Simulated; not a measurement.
# Run report: C₂H₆ClNSi, single-point calculation

C₂H₆ClNSi, multiplicity 3, computed with UKS wB97M-V/6-31++G**.

Some settings of this run were made unusual or wrong on purpose. The geometry comes from this level: PBE0-D4/def2-TZVP.

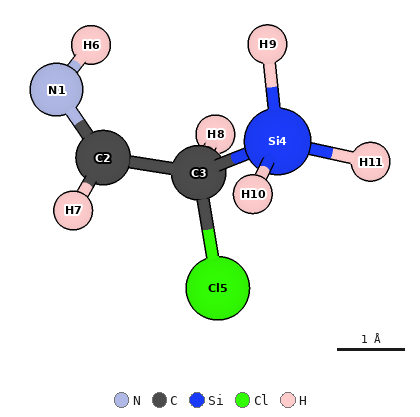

**Figure 1.** The structure (ball-and-stick view, seen at a tilt; atoms are numbered from 1 in the order of the input).

## Outcome

- outcome: converged
- total energy: −24034.3159 eV
- ⟨S²⟩: 2.016
- SCF solution under orbital rotations: stable
- hardware: 4 threads of Arm Neoverse V2, 23 GiB of memory available, shared host
- wall time: 50 s (CPU time 3.2 min)
- peak memory: 0.78 GiB

## Diagnosis

A setting was made wrong on purpose: grid. The program still converged; that alone doesn't make its numbers results for the intended system.

## Input file
```yaml
crystal:
  periodic: [false, false, false]
  atoms:
    - {symbol: N, position_ang: [0.344136, 0.567172, 2.179749]}
    - {symbol: C, position_ang: [0.790723, 0.050328, 1.118330]}
    - {symbol: C, position_ang: [0.000595, -0.690357, 0.087958]}
    - {symbol: Si, position_ang: [-0.491613, 0.444118, -1.357804]}
    - {symbol: Cl, position_ang: [0.960334, -2.040162, -0.596772]}
    - {symbol: H, position_ang: [-0.653564, 0.377382, 2.298099]}
    - {symbol: H, position_ang: [1.851262, 0.179483, 0.885476]}
    - {symbol: H, position_ang: [-0.894104, -1.128461, 0.535898]}
    - {symbol: H, position_ang: [-1.368480, 1.519794, -0.826745]}
    - {symbol: H, position_ang: [0.742598, 1.026555, -1.936149]}
    - {symbol: H, position_ang: [-1.216686, -0.362949, -2.367540]}
basis:
  gaussian: {orbitals: "6-31++G**", final_grid: {core_spheres: 1, valence_spheres: 1, degree: 3}}
magnetization: {spin_polarized: true, initial_magnetization: 2}
hamiltonian: {xc: {name: wB97M-V}}
```

Launched with:
```bash
dft run in.yaml --threads 4 --pin off --events-out ev --progress --plain --max-ram 10444MiB
```

## The program's output
```
Functional definition: wB97M-V
  name "wB97M-V"
  cite "Mardirossian & Head-Gordon, J. Chem. Phys. 144, 214110 (2016) doi:10.1063/1.4952647"
  cite "Becke, J. Chem. Phys. 107, 8554 (1997) doi:10.1063/1.475007"
  cite "Vydrov & Van Voorhis, J. Chem. Phys. 133, 244103 (2010) doi:10.1063/1.3521275"
  # Of w^i u^j: cxij and so on, Table III.
  parameter omega = 0.3/bohr
  parameter cx = 0.15
  parameter cx01 = 1.007
  parameter cx10 = 0.259
  parameter css00 = 0.443
  parameter css04 = -1.437
  parameter css10 = -4.535
  parameter css20 = -3.390
  parameter css43 = 4.278
  parameter cos00 = 1.000
  parameter cos10 = 1.358
  parameter cos20 = 2.924
  parameter cos21 = -8.812
  parameter cos60 = -1.390
  parameter cos61 = 9.142
  parameter b = 6.0
  parameter c = 0.01
  gx(w, u) = 1 - cx + cx01*u + cx10*w
  gss(w, u) = css00 + css04*u^4 + css10*w + css20*w^2 + css43*w^4*u^3
  gos(w, u) = cos00 + cos10*w + (cos20 + cos21*u)*w^2 + (cos60 + cos61*u)*w^6
  exchange = spin_sum(e_x_unif_sr(omega)*gx(b97_w, b97_u_x)) + cx*exact_x_sr(omega) + exact_x_lr(omega)
  correlation = spin_sum(e_c_pw_mod_same_spin*gss(b97_w, b97_u_same))
      + integral(e_c_pw_mod_opposite_spin*gos(b97_w_opposite, b97_u_opposite)) + vv10(b, c)
1443 factors; their error is unknown
348 factors; integrals over basis functions are off by at most 2.0e-5 eV
mean field evaluation 1: about -24041.4558 eV, gradient 4.4e1 eV
mean field evaluation 2: about -24002.0424 eV, gradient 8.8e1 eV
mean field evaluation 4: about -24051.8342 eV, gradient 1.1e1 eV
mean field evaluation 8: about -24052.9868 eV, gradient 9.5e-1 eV
mean field evaluation 16: about -24033.8330 eV, gradient 7.0e-1 eV
mean field evaluation 32: about -24033.8446 eV, gradient 1.5e-4 eV
mean field -24034.31582434 eV, -883.2448155002 hartree, gradient 7.5e-6 eV, S^2 2.016034; 6 other end points of the search recorded, 0 dependent functions left out
reference -24034.31585698 eV, -883.2448166998 hartree; 29, 27 occupied and 110, 112 virtual orbitals, 1443 factors
Total energy: -24034.31585698 eV, -883.2448166998 hartree
```
